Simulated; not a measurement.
# GaN (P6_3mc): the host for defect calculations

Aim: the runs on the perfect crystal GaN (P6_3mc) that a defect calculation needs first.

Main program and level: unnamed code; plane-wave PAW DFT, r2SCAN; relaxation of the host's cell and atoms; PAW set soft_1, in the first sound run; inputs show where later runs differ.

**1. The structure**

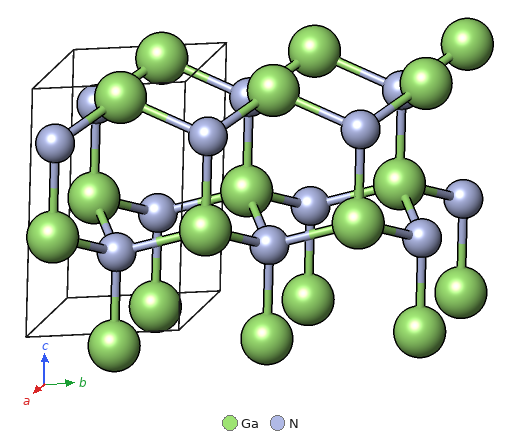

Start, viewed slightly off an axis; gallium green, nitrogen light blue. 2×3×1 cells are drawn. Some periodic images of atoms are drawn too.

**2. Host cell relaxation**

Cell and atoms are relaxed together, until forces and stress fall under their thresholds.

cell/input.yaml

```yaml
crystal:
  lattice:
    - [3.1889304, 0.0, 0.0]
    - [-1.5944652, 2.7616947, 0.0]
    - [0.0, 0.0, 5.1923572]
  atoms:
    - { symbol: Ga, position: [0.66666667, 0.33333333, 0.49908371] }
    - { symbol: Ga, position: [0.33333333, 0.66666667, 0.99908371] }
    - { symbol: "N", position: [0.66666667, 0.33333333, 0.87591629] }
    - { symbol: "N", position: [0.33333333, 0.66666667, 0.37591629] }
basis:
  ecutwfc: 500
  xc_grid: 2
hamiltonian:
  xc: r2scan
  pseudopotentials: { kind: paw, paw: { folder: soft_1 } }
kpoints:
  mp_grid: { grid: [10, 10, 6] }
scf:
  occupations: { method: fixed }
  max_iter: 100
relax:
  f_tol: 0.005
  max_steps: 60
  cell: {}
output:
  forces: true
  stress: true
checkpoint:
  write: "../cell.run"
  compress: false
  write_wavefunctions: false
  write_every: 100000
```

Started as:

```bash
dft run input.yaml --threads 32 --pin off --max-ram 84787MiB --backend cuda --events-out ev --progress --plain --runs-dir out --max-vram 78GiB
```

Numbers of over 12 decimals in the logs are rounded to 6 here.

Output:

```text
[... repeated set-up lines and file paths are left out, and long positions are rounded to six places ...]
Engine: dft, aarch64-unknown-linux-gnu
Pseudopotentials: kind: paw
Pseudopotential: Ga, paw, valence charge 13, recommended cutoff 500 eV (meta_gga), soft_1/Ga.paw
Pseudopotential: N, paw, valence charge 5, recommended cutoff 500 eV (meta_gga), soft_1/N.paw
Functional definition: r2SCAN
  parameter k0 = 0.174
  parameter k1 = 0.065
  parameter a1 = 4.9479
  exchange = r2scan_x(k0 = k0, k1 = k1, a1 = a1)
  correlation = r2scan_c
[...]
Crystal: 4 atoms, lattice volume = 45.728 Å³
Basis set: ecut = 500 eV, 1141 PW (Γ), exchange–correlation on 48×48×80 points (8 copies of the dense FFT grid, shifted against one another)
Bands: 22, of which v1, the nominal top of the filled ones, is band 18 counted from 1 (17 counted from 0)
Symmetry: 12 space group operations
Space group: P63mc (ITA 186), of the structure as read, at distance tolerance 3.6e-5 Å
k-points: 56 of 600 (time reversal used)
Non-local potential: Ga, projectors of the file, l = 0: 2, l = 1: 2, l = 2: 3, l = 3: 1
Non-local potential: N, projectors of the file, l = 0: 2, l = 1: 2, l = 2: 1
PAW form: soft (Blöchl's): semilocal exchange-correlation on the pseudo side does not see the compensation charge
PAW frozen core: Ga, regenerated for the run's functional (the file was generated under x = pbe(κ = 0.804, μ = 0.219515), c = pbe(β = 0.066725))
PAW frozen core: N, regenerated for the run's functional (the file was generated under x = pbe(κ = 0.804, μ = 0.219515), c = pbe(β = 0.066725))
PAW one-centre angular grid: Ga, 590 points (default); XC on 160 Gauss nodes
PAW one-centre angular grid: N, 302 points (default); XC on 160 Gauss nodes
Initial density: superposition of atomic densities (chi_scale 0.1, normalization cell, long waves kept (reshape's long-wave potential 0.00 eV rms))
Initial wavefunctions: pseudopotential atomic-orbital guess
[...]
Functional: x = r2scan, c = r2scan; τ floored in thin density (d = 2e-4 eV/Å³)
SCF iter   1: F=—  HF=-8353.733452 eV  |Δ(HF+E_count)|=         —  Δρ=1.16e-1  dr2=4.92e0  dr2_τ=5.70e-1  Hψ=4387
preconditioner: auto → Resta (q_TF=auto, 2.622 Å⁻¹)  ε∞=4.4  [insulator: Δε(μ)=2.869 eV  Ē_g=17.848 eV  n_scr=22 (ndim 8)  ℏωp=32.9 eV  f_vac=0.000  ε∞_Penn≈4.4]
SCF iter   2: F=—  HF=-8352.706502 eV  |Δ(HF+E_count)|=    1.03e0  Δρ=5.17e-2  dr2=6.81e-1  dr2_τ=7.33e-2  Hψ=2873
[...]
SCF iter   9: F=-8352.779862 eV  HF=-8352.779862 eV  |Δ(HF+E_count)|=   5.47e-8  Δρ=5.82e-6  dr2=1.24e-8  dr2_τ=2.01e-10  Hψ=4428
SCF 1 converged in 9 iterations: F = -8352.779862 eV  dr2 = 1.24e-8
  greatest PAW one-centre occupation: 0.994 electrons in one spin orbital (limit 2), on the Ga atom at site 1 (counted from 0), in its partial waves of l = 2
relax step   1: F+E_penalty+E_count = -8352.77986169 eV  Δ(F+E_penalty+E_count) = +0.000e0 eV  max|allowed force component| = 1.081e-3 eV/Å  Δτ_max = 0.0000 Å  P = -1.004 GPa  Ω = 45.728 Å³  (9 SCF iters, dr2 threshold 1.00e-7 eV, accepted)
[... the SCF cycles and remarks between the steps are left out from here to the last step ...]
relax step   2: F+E_penalty+E_count = -8352.78059366 eV  Δ(F+E_penalty+E_count) = -7.320e-4 eV  max|allowed force component| = 9.540e-4 eV/Å  Δτ_max = 0.0001 Å  P = -0.386 GPa  Ω = 45.582 Å³  energy of the carried Pulay correction = +9.690e-5 eV  (5 SCF iters, dr2 threshold 4.00e-7 eV, accepted)
relax step   3: F+E_penalty+E_count = -8352.78076222 eV  Δ(F+E_penalty+E_count) = -1.686e-4 eV  max|allowed force component| = 4.761e-4 eV/Å  Δτ_max = 0.0001 Å  P = +0.005 GPa  Ω = 45.491 Å³  energy of the carried Pulay correction = +1.573e-4 eV  (4 SCF iters, dr2 threshold 3.76e-7 eV, accepted)
[...]
iter 1 solved again at ethr=2.23e-8 eV; its pass at ethr=3.10e-3 eV (dr2=8.02e-6 eV) is discarded
SCF iter   1: F=—  HF=-8352.780473 eV  |Δ(HF+E_count)|=         —  Δρ=3.26e-5  dr2=3.09e-7  dr2_τ=5.56e-8  Hψ=8233
[...]
SCF iter   2: F=—  HF=-8352.780591 eV  |Δ(HF+E_count)|=   1.17e-4  Δρ=1.83e-5  dr2=1.13e-7  dr2_τ=5.87e-9  Hψ=2394
SCF iter   3: F=—  HF=-8352.780591 eV  |Δ(HF+E_count)|=   5.15e-8  Δρ=9.39e-6  dr2=2.29e-8  dr2_τ=7.03e-10  Hψ=1789
SCF iter   4: F=—  HF=-8352.780591 eV  |Δ(HF+E_count)|=   8.39e-9  Δρ=1.28e-6  dr2=5.29e-10  dr2_τ=7.98e-11  Hψ=2218
SCF iter   5: F=-8352.780591 eV  HF=-8352.780591 eV  |Δ(HF+E_count)|=  2.71e-10  Δρ=3.15e-7  dr2=3.97e-11  dr2_τ=3.53e-12  Hψ=6115
SCF 4 converged in 5 iterations: F = -8352.780591 eV  dr2 = 3.97e-11
relax step   4: F+E_penalty+E_count = -8352.78059064 eV  Δ(F+E_penalty+E_count) = +1.716e-4 eV  max|allowed force component| = 5.026e-4 eV/Å  Δτ_max = 0.0000 Å  P = +0.004 GPa  Ω = 45.491 Å³  stress off target by 4.57e-3 GPa  SCF on the basis re-selected at this cell (its energy is not comparable with the rows above)  (5 SCF iters)
basis re-selected at this cell: Δ(F+E_penalty+E_count) = +1.716e-4 eV, ΔP = -0.001 GPa vs the last step (what re-selecting the basis moved, of the pressure what is left beyond the Pulay correction that the steps carried, after the strain that the cell walked [...]
SCF converged after 5 iterations
Free energy (F): -8352.780591 eV
Harris-Foulkes:  -8352.780591 eV  (|F-HF|=5.46e-12)
Internal energy: -8352.780591 eV  (E = F + TS)
E sigma→0 (E₀):  -8352.780591 eV
Fermi energy:    9.470439 eV
--- Per-component energies (eV) ---
  E_band       = -29.933864
  E_kinetic    = 481.168783
  E_local      = -2831.924578  (includes V_loc(G=0)·N_el)
  E_nonlocal   = -105.946459
  E_hartree    = 1798.202297
  E_xc         = -231.725242
  E_vxc        = -280.053635  (∫ρ·V_xc dr)
  E_paw        = -4283.182559  (= ΣΔE_a)
  E_vpaw       = -904.838753  (= ΣTr[D̂ρ^β])
  E_aug_tail   = 0.000047  (compensation charges beyond the density's cutoff)
  E_vtau       = 15.256407  (kinetic-family band-sum trace: ∫τ·v_τ [+ j·A + Jᵃ·Aᵃ] dr)
  E_ewald      = -3178.007619
  E_core_change = -1.365260  (= ΣΔE_core)
  E_smearing   = -0.000000  (= −TS)
  E_closure    = -0.000000  (closes the sum)
  Σ components = -8352.780591   (vs F -8352.780591, Δ=0.00e0)
--- Forces (eV/Å), atoms counted from 1 ---
  atom   1  Ga    -0.00000000    -0.00000000     0.00068659
  atom   2  Ga    -0.00000000     0.00000000     0.00068659
  atom   3  N      0.00000000     0.00000000    -0.00031868
  atom   4  N      0.00000000    -0.00000000    -0.00031868
  max |Σ_I F_I| component: 7.36e-4 eV/Å
--- Stress (GPa, compression-positive) ---
        0.004568       0.000000       0.000000
       -0.000000       0.004568       0.000000
        0.000000       0.000000       0.001914
  P = ⅓ Tr σ = 0.0037 GPa (0.037 kbar)
--- Band table (eV; the first three rows and the last of 56) ---
  k-point 0: bands = ["-7.3415", "-6.3578", "-4.4062", "-4.3910", "-4.3910", "-4.3238", "-4.3238", "-4.1119", "-4.1119", "-4.0142", [... rest cut ...]
  k-point 1: bands = ["-7.2607", "-6.3985", "-4.3889", "-4.3889", "-4.3821", "-4.3306", "-4.3306", "-4.1031", "-4.1031", "-4.0186", [... rest cut ...]
--- Relaxed structure (3 steps of the walk, 3 accepted, 1 SCFs on fresh bases) ---
  F+E_penalty+E_count = -8352.78059064 eV   max|allowed force component| = 5.026e-4 eV/Å   (the final SCF, on the basis selected at the relaxed cell)
  cell:  # Å, volume = 45.4914 Å³
    - [3.183273, 0.0, 0]
    - [-1.591636, 2.756795, -1.7456915312936015e-19]
    - [0, -3.282134672698873e-19, 5.183832]
  atoms:
    - { symbol: Ga, position: [0.666667, 0.333333, 0.499106] }
    - { symbol: Ga, position: [0.333333, 0.666667, 0.999106] }
    - { symbol: N, position: [0.666667, 0.333333, 0.875894] }
    - { symbol: N, position: [0.333333, 0.666667, 0.375894] }
```

The job ended after 2.5 s (1 × NVIDIA GB200 with 32 threads of Arm Neoverse V2, shared host; peak memory 1.1 GiB).

The steps of the relaxation:

```tsv
step	energy less that of the first step (eV)	largest force component (eV/Å)	pressure (GPa)	volume (Å³)
1	0.0000	0.0011	-1.00	45.73
2	-0.0007	0.0010	-0.39	45.58
3	-0.0009	0.0005	0.00	45.49
4*	-0.0007	0.0005	0.00	45.49
```

Relaxation steps marked * repeat the geometry before them on a plane-wave basis chosen anew for their cell, so energy and pressure can jump there.

Forces are held to the 12 operations that the run works with; a distortion that breaks them can't arise in this run.

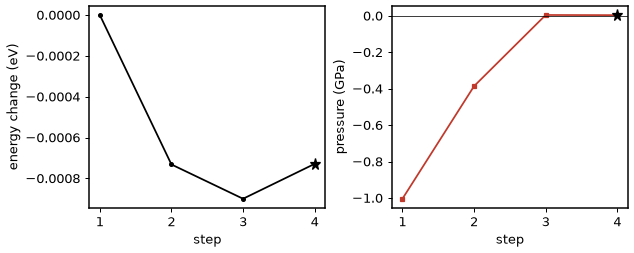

Energy and pressure along the relaxation. Stars mark steps on a basis chosen anew.

```tsv
conventional cell, symmetrised	before	after	change
a (Å)	3.189	3.183	-0.2 %
b (Å)	3.189	3.183	-0.2 %
c (Å)	5.192	5.184	-0.2 %
volume (Å³/atom)	11.43	11.37	-0.5 %
```

Final coordinates:

```xyz
4
Lattice="3.1833 0.0000 0.0000 -1.5916 2.7568 0.0000 0.0000 0.0000 5.1838" Properties=species:S:1:pos:R:3 pbc="T T T"
Ga    1.5917    0.9189    2.5873
Ga    0.0000    1.8379    5.1792
N     1.5917    0.9189    4.5405
N     0.0000    1.8379    1.9486
```

Numbers from this step:

```
pressure : 0.003683 GPa
```

**3. Dielectric tensors of the host**

The response to a uniform electric field gives the electronic dielectric tensor.

This step: plane-wave PAW DFPT, PBEsol; dielectric tensors, Born charges and zone-centre modes of the host; PAW set soft_1.

eps/input.yaml

```yaml
crystal:
  lattice:
    - [3.1832726057, 0.0, 0.0]
    - [-1.5916363029, 2.7567949437, 0.0]
    - [0.0, 0.0, 5.1838317307]
  atoms:
    - { symbol: Ga, position: [0.6666666667, 0.3333333333, 0.4991062363] }
    - { symbol: Ga, position: [0.3333333333, 0.6666666667, 0.9991062363] }
    - { symbol: "N", position: [0.6666666667, 0.3333333333, 0.8758937637] }
    - { symbol: "N", position: [0.3333333333, 0.6666666667, 0.3758937637] }
basis:
  ecutwfc: 420
hamiltonian:
  xc: pbesol
  pseudopotentials: { kind: paw, paw: { folder: soft_1 }, xc_functional: pbe }
kpoints:
  mp_grid: { grid: [9, 9, 5] }
scf:
  occupations: { method: fixed }
  max_iter: 100
phonons:
  method: dfpt
  dielectric: true
  rigid_motions: translations
```

Output:

```text
[...]
Crystal: 4 atoms, lattice volume = 45.491 Å³
Basis set: ecut = 420 eV, 893 PW (Γ), exchange–correlation on 48×48×72 points (8 copies of the dense FFT grid, shifted against one another)
Bands: 22, of which v1, the nominal top of the filled ones, is band 18 counted from 1 (17 counted from 0)
Symmetry: 12 space group operations
k-points: 115 of 405 (irreducible under 2 space group operations, time reversal used)
[...]
SCF iter   1: F=—  HF=-8246.860112 eV  |Δ(HF+E_count)|=         —  Δρ=1.04e-1  dr2=4.20e0  Hψ=9075
[...]
SCF iter   2: F=—  HF=-8245.823215 eV  |Δ(HF+E_count)|=    1.04e0  Δρ=4.56e-2  dr2=5.02e-1  Hψ=4926
[...]
SCF iter  10: F=-8245.700331 eV  HF=-8245.700331 eV  |Δ(HF+E_count)|=  7.33e-10  Δρ=3.50e-7  dr2=4.06e-11  Hψ=15768
SCF 1 converged in 10 iterations: F = -8245.700331 eV  dr2 = 4.06e-11
[...]
the response reads at least the filled bands of the reference SCF and the lowest empty band at each k-point, and that SCF's band table does not vouch for those bands. The notice of the band table in this run's record says why
[...]
NSCF: frozen V_eff on 1 k-points
[...]
NSCF: frozen V_eff on 36 k-points, pencils in batches of 32, up to order 88
[...]
DFPT response loops at q = (0, 0, 0) (fractional): preconditioner auto → Resta (q_TF=auto, 2.624 Å⁻¹)  ε∞=5.7 (no band partly filled); β = 1.00, the filter's whole step (`scf.mixing.beta` (0.50) is not read by the response loops at its default; [...]
[...]
DFPT response loops at Γ: preconditioner auto → Resta (q_TF=auto, 2.624 Å⁻¹)  ε∞=5.7 (no band partly filled); β = 1.00, the filter's whole step (`scf.mixing.beta` (0.50) is not read by the response loops at its default; [...]
── the response to a field inside a basis, on 12×12×8 k-points: an SCF that follows is theirs, and a resumed run solves both again ──
[...]
Bands: 19, of which v1, the nominal top of the filled ones, is band 18 counted from 1 (17 counted from 0)
k-points: 168 of 1152 (irreducible under 4 space group operations, time reversal used)
[...]
Eigensolver: Dense (168 Hₖ)
SCF iter   1: F=—  HF=-8245.697695 eV  |Δ(HF+E_count)|=         —  Δρ=3.48e-4  dr2=1.64e-5
[...]
SCF iter   4: F=-8245.697694 eV  HF=-8245.697694 eV  |Δ(HF+E_count)|=   1.84e-6  Δρ=1.07e-5  dr2=2.57e-8
SCF 1 converged in 4 iterations: F = -8245.697694 eV  dr2 = 2.57e-8
[...]
WARN: field response: ε∞ stands inside a basis, on 12×12×8 points; [...]
SCF converged after 10 iterations
Free energy (F): -8245.700331 eV
[...]
Internal energy: -8245.700331 eV  (E = F + TS)
E sigma→0 (E₀):  -8245.700331 eV
Fermi energy:    9.608008 eV
[...]
--- Band table (eV; the first three rows and the last of 115) ---
[...]
--- Phonons (Γ-DFPT): 4 representative perturbations + reference (Σ response iterations 22) ---
  k mesh reduced under 2 symmetry operations, with k and −k counted as one. Each operation leaves every solved perturbation unchanged. A smaller set is not considered because the run solves the response to a homogeneous field
  ASR residual: 2.026e-4 → 0.000e0 eV/Å²; symmetrization residual: 2.001e-9 eV/Å²
  ASR residual per site (eV/Å²): 1.69e-4 1.69e-4 2.03e-4 2.03e-4
  Γ frequencies (cm⁻¹): 0.00 0.00 0.00 136.49 136.49 326.87 520.93 544.14 544.14 552.78 552.78 677.09
  ε∞ (high-frequency dielectric tensor):
        5.833686    -0.000000    -0.000000
       -0.000000     5.833686     0.000000
       -0.000000     0.000000     6.016055
  ε⁰ (static dielectric tensor: ions relaxed, cell fixed):
       10.099291    -0.000000    -0.000000
       -0.000000    10.099291     0.000000
       -0.000000     0.000000    11.187370
  ε⁰ − ε∞ (ionic part):
        4.265605    -0.000000     0.000000
       -0.000000     4.265605     0.000000
        0.000000     0.000000     5.171315
  softest optical mode at Γ: 136.49 cm⁻¹; the repairs (sum rule, projections) moved no ω² at Γ by more than (1.98 cm⁻¹)²
  Born effective charges Z* (e; rows j = field, columns β = displacement):
    site 0:
         2.60952   -0.00000   -0.00000
        -0.00000    2.60952    0.00000
        -0.00000    0.00000    2.75066
    site 1:
         2.60952   -0.00000   -0.00000
        -0.00000    2.60952    0.00000
        -0.00000    0.00000    2.75066
    site 2:
        -2.60952    0.00000    0.00000
         0.00000   -2.60952   -0.00000
         0.00000   -0.00000   -2.75066
    site 3:
        -2.60952    0.00000    0.00000
         0.00000   -2.60952   -0.00000
         0.00000   -0.00000   -2.75066
  Z* charge neutrality: 2.574e-3 e pre-enforcement
  solved inside a basis spanned on kpoints, on 12×12×8 k-points, its susceptibility summed on 18×18×10: ε∞ is read to err by 1.7e-2, Z* by 1.5e-2 e (field_mesh: kpoints solves on kpoints); Z* is corrected for what the basis lacks
  optical modes at Γ without the LO–TO term, one row a degenerate level:
      ω (cm⁻¹)  modes    IR ((D/Å)²/amu)
        136.49      2             0.0000
        326.87      1             0.0000
        520.93      1            29.9312
        544.14      2            53.8771
        552.78      2             0.0000
        677.09      1             0.0000
  optical modes at Γ + LO–TO along q̂ = [1.0000, 0.0000, 0.0000]:
      ω (cm⁻¹)  modes    IR ((D/Å)²/amu)
        136.49      2             0.0000
        326.87      1             0.0000
        520.93      1            29.9312
        544.14      1            26.9385
        552.78      2             0.0000
        677.09      1             0.0000
        715.96      1            26.9385
  optical modes at Γ + LO–TO along q̂ = [0.0000, 1.0000, 0.0000]:
      ω (cm⁻¹)  modes    IR ((D/Å)²/amu)
        136.49      2             0.0000
        326.87      1             0.0000
        520.93      1            29.9312
        544.14      1            26.9385
        552.78      2             0.0000
        677.09      1             0.0000
        715.96      1            26.9385
  optical modes at Γ + LO–TO along q̂ = [0.0000, 0.0000, 1.0000]:
      ω (cm⁻¹)  modes    IR ((D/Å)²/amu)
        136.49      2             0.0000
        326.87      1             0.0000
        544.14      2            53.8771
        552.78      2             0.0000
        677.09      1             0.0000
        710.37      1            29.9312
```

Run time: 9.3 s. Hardware: 1 × NVIDIA GB200 with 32 threads; peak memory 2.1 GiB.

Electronic dielectric tensor:

```
5.83 0.00 0.00
0.00 5.83 0.00
0.00 0.00 6.02
```

Static dielectric tensor:

```
10.10  0.00  0.00
 0.00 10.10  0.00
 0.00  0.00 11.19
```

The principal values of the electronic dielectric tensor are 5.83, 5.83 and 6.02. The principal values of the static dielectric tensor are 10.10, 10.10 and 11.19.

(Continued in part 2 of 3.)

[Logs are printed without paths, hosts, clocks, repeated set-up lines and the standing remarks that a program may print on its own settings, such as how far it seeks lower states.]

[Hosts, paths, dates, database ids (printed as entryN), source tags and the programs' standing remarks are cut or masked in the printed files.]

[Runs of the host that timed out are not shown.]

[For some hosts the program warned that the k-mesh of the response run may be too coarse for force constants and the static dielectric constant; such warnings are not always shown.]
